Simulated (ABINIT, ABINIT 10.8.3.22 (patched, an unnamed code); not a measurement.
# SiC (Moissanite): G0W0 with ABINIT, start to end

Wanted: ground state, empty states, screening and self-energy for SiC (Moissanite).

Calculated with ABINIT 10.8.3.22 (patched build); LDA and many-body steps on it, plane waves.

**The experiments to reproduce.**

- Gap 3.33 eV: band gap at cryogenic temperature; bulk crystal (literature value) (quoted in “Silicon carbide diodes for neutron detection”, 2020, arxiv:2009.14696).

## Step 1: The structure

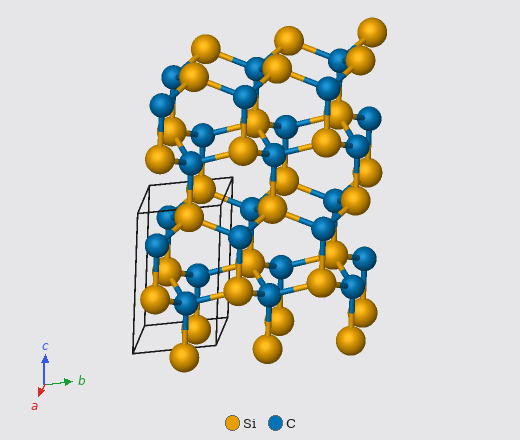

The starting structure, seen slightly off an axis (silicon orange, carbon blue). 2×3×2 cells are drawn. Some periodic images of atoms are drawn too.

The cell and positions come from the Crystallography Open Database and are kept as given unless a step says otherwise.

## Step 2: Ground state

This step: ABINIT 10.8.3.22 (patched build); DFT, LDA, plane waves, norm-conserving pseudopotentials.

The ground-state density comes first.

File run.abi:

```
acell 3*1.0 Angstrom
rprim 
  3.075999999976 0.000000000005 0.000000000000
  -1.537999999993 2.663894142018 0.000000000000
  0.000000000000 0.000000000000 5.048000000000
ntypat 2
znucl 14 6
natom 4
typat 1 1 2 2
xred 
  0.333333333333 0.666666666667 0.000000000000
  0.666666666667 0.333333333333 0.500000000000
  0.333333333333 0.666666666667 0.385000000000
  0.666666666667 0.333333333333 0.885000000000
pp_dirpath "pseudos"
pseudos "Si.upf, C.upf"
ecut 37
ngkpt 6 6 4
nshiftk 1
shiftk 0 0 0
kptopt 1
chksymbreak 0
nband 14
occopt 1
tolvrs 1e-10
nstep 60
prtwf 0
optforces 0
optstress 0
indata_prefix "in"
outdata_prefix "out"
tmpdata_prefix "tmp"
```

The run is started by

```console
$ abinit run.abi > log
```

Numbers of over 12 decimals in the logs are rounded to 6 here.

The log of the run:

```text
.Version 10.8.3.22 of ABINIT. v10.8.2 released Aug 2026.

 Symmetries : space group P6_3 m c (#186); Bravais hP (primitive hexag.)
================================================================================
 Values of the parameters that define the memory need of the present run
     intxc =       0    ionmov =       0      iscf =       7    lmnmax =       6
     lnmax =       6     mgfft =      54  mpssoang =       3    mqgrid =    3001
     natom =       4  nloc_mem =       1    nspden =       1   nspinor =       1
    nsppol =       1      nsym =      12    n1xccc =    2501    ntypat =       2
    occopt =       1   xclevel =       1
-    mband =          14        mffmem =           1         mkmem =          21
       mpw =        3018          nfft =       55296          nkpt =          21
================================================================================
  Rough estimation (10% accuracy) of disk space for files :
================================================================================

--------------------------------------------------------------------------------
------------- Echo of variables that govern the present computation ------------
--------------------------------------------------------------------------------
 -outvars: echo values of preprocessed input variables --------
            acell      1.8897261259E+00  1.8897261259E+00  1.8897261259E+00 Bohr

      chksymbreak           0
             ecut      3.70000000E+01 Hartree
-          fftalg         112

              ixc       -1012
              kpt      0.00000000E+00  0.00000000E+00  0.00000000E+00
                       1.66666667E-01  0.00000000E+00  0.00000000E+00
                       3.33333333E-01  0.00000000E+00  0.00000000E+00
                       5.00000000E-01  0.00000000E+00  0.00000000E+00
                       1.66666667E-01  1.66666667E-01  0.00000000E+00
                       3.33333333E-01  1.66666667E-01  0.00000000E+00
                       3.33333333E-01  3.33333333E-01  0.00000000E+00
                       0.00000000E+00  0.00000000E+00  2.50000000E-01
                       1.66666667E-01  0.00000000E+00  2.50000000E-01
   [... 10 further rows ...]
                       3.33333333E-01  1.66666667E-01  5.00000000E-01
                       3.33333333E-01  3.33333333E-01  5.00000000E-01
         kptrlatt        6    0    0      0    6    0      0    0    4
          kptrlen      3.48767854E+01
P           mkmem          21
            natom           4
            nband          14
            ngfft          32      32      54
             nkpt          21
            nstep          60
             nsym          12
           ntypat           2
              occ      2.000000  2.000000  2.000000  2.000000  2.000000  2.000000
                       2.000000  2.000000  0.000000  0.000000  0.000000  0.000000
                       0.000000  0.000000
        optforces           0
        optstress           0
            prtwf           0
            rprim      3.0760000000E+00  5.0000000000E-12  0.0000000000E+00
[...]
spgroup         186

           tolvrs      1.00000000E-10

             xred      3.3333333333E-01  6.6666666667E-01  0.0000000000E+00
[...]
znucl       14.00000    6.00000

================================================================================

 chkinp: Checking input parameters for consistency.

================================================================================
== DATASET  1 ==================================================================
-   mpi_nproc: 1, omp_nthreads: -1 (-1 if OMP is not activated)

--- !DatasetInfo
iteration_state: {dtset: 1, }
dimensions: {natom: 4, nkpt: 21, mband: 14, nsppol: 1, nspinor: 1, nspden: 1, mpw: 3018, }
cutoff_energies: {ecut:  37.0, pawecutdg:  -1.0, }
electrons: {nelect:   1.60000000E+01, charge:   0.00000000E+00, occopt:   1.00000000E+00, tsmear:   1.00000000E-02, }

 Real(R)+Recip(G) space primitive vectors, cartesian coordinates (Bohr,Bohr^-1):
 R(1)=  5.8127976  0.0000000  0.0000000  G(1)=  0.1720342  0.0993240  0.0000000
 R(2)= -2.9063988  5.0340304  0.0000000  G(2)=  0.0000000  0.1986480  0.0000000
 R(3)=  0.0000000  0.0000000  9.5393375  G(3)=  0.0000000  0.0000000  0.1048291
 Unit cell volume ucvol=  2.7913818E+02 bohr^3
 Angles (23,13,12)=  9.00000000E+01  9.00000000E+01  1.20000000E+02 degrees

 getcut: wavevector=  0.0000  0.0000  0.0000  ngfft=  32  32  54
         ecut(hartree)=     37.000   => boxcut(ratio)=   2.01048

--- Pseudopotential description ------------------------------------------------
- Si Generated using ONCVPSP code by D. R. Hamann
- 14.00000   4.00000  180309                  znucl, zion, pspdat
12 -1012 2 -1 1510                            pspcod,pspxc,lmax,lloc,mmax
     nproj     2     2     2
  pspatm : epsatm=    6.67003958
         --- l  ekb(1:nproj) -->
[...]
pspatm: atomic psp has been read  and splines computed

- C Generated using ONCVPSP code by D. R. Hamann
-  6.00000   4.00000  180309                  znucl, zion, pspdat
12 -1012 1 -1 1234                            pspcod,pspxc,lmax,lloc,mmax
     nproj     2     2     0
  pspatm : epsatm=    4.35103003
         --- l  ekb(1:nproj) -->
[...]
pspatm: atomic psp has been read  and splines computed

   3.52674228E+02                                ecore*ucvol(ha*bohr**3)
--------------------------------------------------------------------------------

_setup2: Arith. and geom. avg. npw (full set) are    3001.146    3001.130

================================================================================

--- !BeginCycle
iteration_state: {dtset: 1, }
solver: {iscf: 7, nstep: 60, nline: 4, wfoptalg: 0, }
tolerances: {tolvrs: 1.00E-10, }

     iter   Etot(hartree)      deltaE(h)  residm     vres2
 ETOT  1  -20.415448126733    -2.042E+01 4.610E-02 6.747E+02
 ETOT  2  -20.538045169827    -1.226E-01 3.241E-02 3.009E+02
 ETOT  3  -20.630730601451    -9.269E-02 7.845E-03 3.251E-01
 ETOT  4  -20.630881999292    -1.514E-04 1.414E-03 2.786E-03
 ETOT  5  -20.630882436820    -4.375E-07 8.702E-04 1.121E-04
 ETOT  6  -20.630882454322    -1.750E-08 3.237E-04 2.324E-06
 ETOT  7  -20.630882454959    -6.364E-10 2.014E-04 3.060E-08
 ETOT  8  -20.630882454966    -6.963E-12 1.527E-04 1.046E-09
 ETOT  9  -20.630882454966    -2.487E-13 1.161E-04 1.342E-11

 At SCF step    9       vres2   =  1.34E-11 < tolvrs=  1.00E-10 =>converged.

--- !ResultsGS
iteration_state: {dtset: 1, }
comment   : Summary of ground state results
lattice_vectors:
- [  5.8127976,   0.0000000,   0.0000000, ]
- [ -2.9063988,   5.0340304,   0.0000000, ]
- [  0.0000000,   0.0000000,   9.5393375, ]
lattice_lengths: [   5.81280,    5.81280,    9.53934, ]
lattice_angles: [ 90.000,  90.000, 120.000, ] # degrees, (23, 13, 12)
lattice_volume:   2.7913818E+02
convergence: {deltae: -2.487E-13, res2:  1.342E-11, residm:  1.161E-04, diffor:  0.000E+00, }
etotal    :  -2.06308825E+01
entropy   :   0.00000000E+00
fermie    :   2.72164904E-01
cartesian_stress_tensor: null
pressure_GPa: null
xred      :
- [  3.3333E-01,   6.6667E-01,   0.0000E+00, Si]
- [  6.6667E-01,   3.3333E-01,   5.0000E-01, Si]
- [  3.3333E-01,   6.6667E-01,   3.8500E-01,  C]
- [  6.6667E-01,   3.3333E-01,   8.8500E-01,  C]
cartesian_forces: null
force_length_stats: {min: null, max: null, mean: null, }

 Integrated electronic density in atomic spheres:
 ------------------------------------------------
 Atom  Sphere_radius  Integrated_density
[...]
4        2.00000          4.22583101
================================================================================

 ----iterations are completed or convergence reached----

 Mean square residual over all n,k,spin=   78.992E-08; max=  11.611E-05
 reduced coordinates (array xred) for    4 atoms
       0.333333333333      0.666666666667      0.000000000000
       0.666666666667      0.333333333333      0.500000000000
       0.333333333333      0.666666666667      0.385000000000
       0.666666666667      0.333333333333      0.885000000000
 rms dE/dt=  0.0000E+00; max dE/dt=  0.0000E+00; dE/dt below (all hartree)
    1       0.000000000000      0.000000000000      0.000000000000
    2       0.000000000000      0.000000000000      0.000000000000
    3       0.000000000000      0.000000000000      0.000000000000
    4       0.000000000000      0.000000000000      0.000000000000

 cartesian coordinates (angstrom) at end:
    1     -3.33e-12     1.775929     0.000000
    2      1.538000     0.887965     2.524000
    3     -3.33e-12     1.775929     1.943480
    4      1.538000     0.887965     4.467480
 length scales=  1.889726125908  1.889726125908  1.889726125908 bohr
              =  1.000000000000  1.000000000000  1.000000000000 angstroms
 prteigrs : about to open file out_EIG
 Fermi (or HOMO) energy (hartree) =   0.27216   Average Vxc (hartree)=  -0.42110
 Eigenvalues (hartree) for nkpt=  21  k points:
 kpt#   1, nband= 14, wtk=  0.00694, kpt=  0.0000  0.0000  0.0000 (reduced coord)
  -0.30269   -0.17224   -0.04816    0.21498    0.21498    0.26212    0.26212    0.27216
   0.44056    0.49390    0.50767    0.50767    0.54654    0.58860
 prteigrs : prtvol=0 or 1, do not print more k-points.

--- !EnergyTerms
iteration_state     : {dtset: 1, }
comment             : Components of total free energy in Hartree
kinetic             :  1.18535726869280E+01
hartree             :  2.35138635736486E+00
xc                  : -7.56136663175953E+00
Ewald energy        : -2.08945945883793E+01
psp_core            :  1.26343959075366E+00
local_psp           : -8.23332326215656E+00
non_local_psp       :  5.90003392283080E-01
total_energy        : -2.06308824549658E+01
total_energy_eV     : -5.61394911077508E+02
band_energy         :  7.31247154186804E-01

== END DATASET(S) ==============================================================
================================================================================

 -outvars: echo values of variables after computation  --------
           etotal     -2.0630882455E+01
            nband          14
             nkpt          21
          spgroup         186
 [... the other variables as echoed above ...]

 Calculation completed.
```

It took 33 s on 1 MPI rank of Arm Neoverse N1, shared host; peak memory 0.07 GiB.

Numbers from this step:

```yaml
total_energy: -561.3949 eV
gap: 2.222 eV
k_of_the_valence_top: 0, 0, 0
k_of_the_conduction_bottom: 0.3333, 0.3333, 0
least_direct_gap: 3.994 eV
```

The gap is indirect, with the least direct gap 1.77 eV higher.

(Continued in part 2 of 3.)

[Paths, hosts, dates, memory and timing lines, banners, echoed tables and standing remarks are left out of the program output.]

[Logs are printed without paths, hosts, clocks, repeated set-up lines and the standing remarks that a program may print on its own settings, such as how far it seeks lower states.]

[Runs of the session that timed out or met a known fault of the program may be left out.]

[Hosts, paths, dates, database ids (printed as entryN), source tags and the programs' standing remarks are cut or masked in the printed files.]

[G0W0 gaps are taken among the corrected bands and points alone; a level outside them can change the order at an edge.]

[Where the unnamed code stands beside ABINIT at settings called matched, ABINIT's density can come from a denser mesh and the files from another edition; pairs whose starting gaps differed by over 0.03 eV were left out, so agreement reads better than it is.]
